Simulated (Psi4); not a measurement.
# PBE0/6-311+G(d,p) run of SF4 (SMILES FS(F)(F)F)

Aim: the energy change on altering one bond length of SF4 at PBE0/6-311+G**, from 2 runs. 

The results are computed with Psi4 1.11.

**Measured values to compare with.**

From NIST CCCBDB, for the gas: dipole moment 0.63 D.

The results are compared with them further down.

**1. The system as given**

SF4: 5 atoms, total charge 0, spin state singlet. As SMILES, `FS(F)(F)F`. The coordinates come from a PBE0-D4/def2-TZVP relaxation.

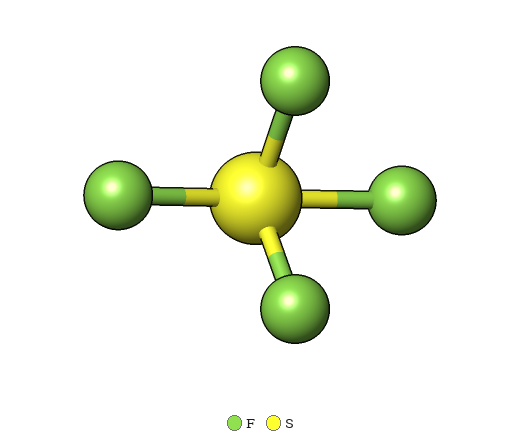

The structure, seen from a chosen angle (fluorine green, sulfur yellow).

**2. The energy at PBE0/6-311+G(d,p)**

job.dat reads:

```
memory 1.6 GB

molecule {
  0 1
  F     -1.06051430    -0.43085756     2.21627080
  S      0.12094247    -0.67538812    -0.45920345
  F      2.90394214    -0.87305347     0.92861142
  F     -2.72139459    -0.14607583    -1.62176296
  F      0.75702429     2.12518600    -1.06410478
  units bohr
  symmetry c1
  no_reorient
  no_com
}

set basis 6-311+G**
set puream true
set e_convergence 1e-09
set d_convergence 1e-08
set scf_type pk
set dft_radial_points 99
set dft_spherical_points 590

energy_value, wavefunction = energy("pbe0", return_wfn=True)
oeprop(wavefunction, "QUADRUPOLE", "LOWDIN_CHARGES", "DIPOLE", title="PBE0")
```

On the command line:

```console
$ psi4 -i job.dat -o job.out -n 1
```

job.out, shortened:

```text
[...]
  Running in c1 symmetry.
[...]
  Nuclear repulsion =  298.719038884987754
[...]
  Multiplicity = 1
[...]
  Nalpha       = 26
  Nbeta        = 26
[...]
    Number of basis functions: 118
[...]
   @RKS iter   1:  -796.91497207767179    2.41337e-01   6.41927e-03 ADIIS/DIIS
[...]
   @RKS iter  11:  -797.08433856617080   -1.92131e-11   6.09863e-09 DIIS
[...]
    Orbital Energies [Eh]
    ---------------------
    Doubly Occupied:
       1A    -89.333107     2A    -24.868508     3A    -24.868503
       4A    -24.792471     5A    -24.792448     6A     -8.290868
       7A     -6.227799     8A     -6.226765     9A     -6.219430
      10A     -1.412689    11A     -1.340705    12A     -1.266748
      13A     -1.249192    14A     -0.839218    15A     -0.673957
      16A     -0.654001    17A     -0.638428    18A     -0.567979
      19A     -0.545461    20A     -0.530043    21A     -0.525457
      22A     -0.474968    23A     -0.466460    24A     -0.454076
      25A     -0.446702    26A     -0.375577
[...]
  @RKS Final Energy:  -797.08433856617080
   => Energetics <=
    Nuclear Repulsion Energy =            298.7190388849877536
    One-Electron Energy =               -1699.3680356777774705
    Two-Electron Energy =                 654.3691161759985562
    DFT Exchange-Correlation Energy =     -50.8044579493797173
    Empirical Dispersion Energy =           0.0000000000000000
    VV10 Nonlocal Energy =                  0.0000000000000000
    Total Energy =                       -797.0843385661707998
[...]
 Multipole Moments:
 ------------------------------------------------------------------------------------
     Multipole            Electronic (a.u.)      Nuclear  (a.u.)        Total (a.u.)
 ------------------------------------------------------------------------------------
 L = 1.  Multiply by 2.5417464519 to convert [e a0] to [Debye]
 Dipole X            :         -0.7946419            0.8465974            0.0519555
 Dipole Y            :          4.4398808           -4.7294177           -0.2895369
 Dipole Z            :          3.0193707           -3.2161249           -0.1967542
 Magnitude           :                                                    0.3538971
 L = 2.  Multiply by 1.3450342976 to convert [e a0^2] to [Debye ang]
 Quadrupole XX       :       -185.9629032          158.0638367          -27.8990665
 Quadrupole XY       :          2.4357387           -1.9550986            0.4806402
[...]
```

Wall time 11 s (1 thread of Intel Xeon 6975P-C (Granite Rapids), shared host); peak memory 0.69 GiB.

**3. The distorted shape**

input.in reads:

```
memory 1600 mb

molecule {
  0 1
  F     -1.15594547    -0.85102871     2.30702490
  S      0.02551130    -1.09555927    -0.36844935
  F      2.80851097    -1.29322462     1.01936551
  F     -2.81682576    -0.56624698    -1.53100886
  F      0.75702429     2.12518600    -1.06410478
  units au
  symmetry c1
}

set basis 6-311+G**
set reference rks
set puream true
set e_convergence 1e-09
set d_convergence 1e-08
set scf_type pk
set dft_radial_points 99
set dft_spherical_points 590

energy_value, wavefunction = energy("pbe0", return_wfn=True)
oeprop(wavefunction, "DIPOLE", "MAYER_INDICES", "WIBERG_LOWDIN_INDICES")
```

On the command line:

```console
$ psi4 -i input.in -o input.out -n 1
```

input.out, shortened:

```text
[...]
  Running in c1 symmetry.
[...]
  Nuclear repulsion =  288.410427351316457
[...]
  Multiplicity = 1
[...]
  Nalpha       = 26
  Nbeta        = 26
[...]
    Number of basis functions: 118
[...]
   @RKS iter   1:  -796.87580699824582    6.49809e-03   6.64250e-03 ADIIS/DIIS
[...]
   @RKS iter  13:  -797.07075648160526   -7.95808e-13   1.13025e-09 DIIS
[...]
    Orbital Energies [Eh]
    ---------------------
    Doubly Occupied:
       1A    -89.344279     2A    -24.883876     3A    -24.821872
       4A    -24.808707     5A    -24.808685     6A     -8.300086
       7A     -6.236386     8A     -6.236371     9A     -6.229401
      10A     -1.398449    11A     -1.283534    12A     -1.277749
      13A     -1.238211    14A     -0.845412    15A     -0.654300
      16A     -0.652569    17A     -0.624531    18A     -0.559577
      19A     -0.530561    20A     -0.513423    21A     -0.495244
      22A     -0.472527    23A     -0.468106    24A     -0.463216
      25A     -0.445840    26A     -0.389498
[...]
  @RKS Final Energy:  -797.07075648160526
   => Energetics <=
    Nuclear Repulsion Energy =            288.4104273513164571
    One-Electron Energy =               -1678.9770477910537920
    Two-Electron Energy =                 644.2169576465362297
    DFT Exchange-Correlation Energy =     -50.7210936884041601
    Empirical Dispersion Energy =           0.0000000000000000
    VV10 Nonlocal Energy =                  0.0000000000000000
    Total Energy =                       -797.0707564816052582
[...]
 Multipole Moments:
 ------------------------------------------------------------------------------------
     Multipole            Electronic (a.u.)      Nuclear  (a.u.)        Total (a.u.)
 ------------------------------------------------------------------------------------
 L = 1.  Multiply by 2.5417464519 to convert [e a0] to [Debye]
 Dipole X            :         -0.1338680            0.0765382           -0.0573298
 Dipole Y            :         -0.1178108           -0.5706271           -0.6884379
 Dipole Z            :          0.2619859           -0.3313934           -0.0694075
 Magnitude           :                                                    0.6942988
[...]
```

Run time: 13 s. Hardware: 1 thread of Intel Xeon 6975P-C (Granite Rapids), shared host; peak memory 0.68 GiB.

**4. Summary of results**

Level: PBE0/6-311+G**.

| quantity | value |
| --- | --- |
| first shape: total energy | -797.08434 Eh |
| first shape: dipole moment | 0.90 D |
| first shape: HOMO energy | -10.22 eV |
| first shape: LUMO energy | -2.43 eV |
| first shape: HOMO–LUMO gap | 7.79 eV |
| distorted shape: total energy | -797.07076 Eh |
| distorted shape: dipole moment | 1.76 D |
| distorted shape: HOMO energy | -10.60 eV |
| distorted shape: LUMO energy | -3.85 eV |
| distorted shape: HOMO–LUMO gap | 6.75 eV |
| energy change with the S2–F5 bond stretched from 1.553 to 1.786 Å | 0.370 eV |

In words: With the S2–F5 bond stretched from 1.553 to 1.786 Å the energy rises by 0.37 eV (35.7 kJ/mol). The first shape isn't relaxed at this level, so the change isn't measured from a minimum. The measured dipole moment is 0.63 D (NIST CCCBDB); the computed value is 0.27 D (43 %) too high.
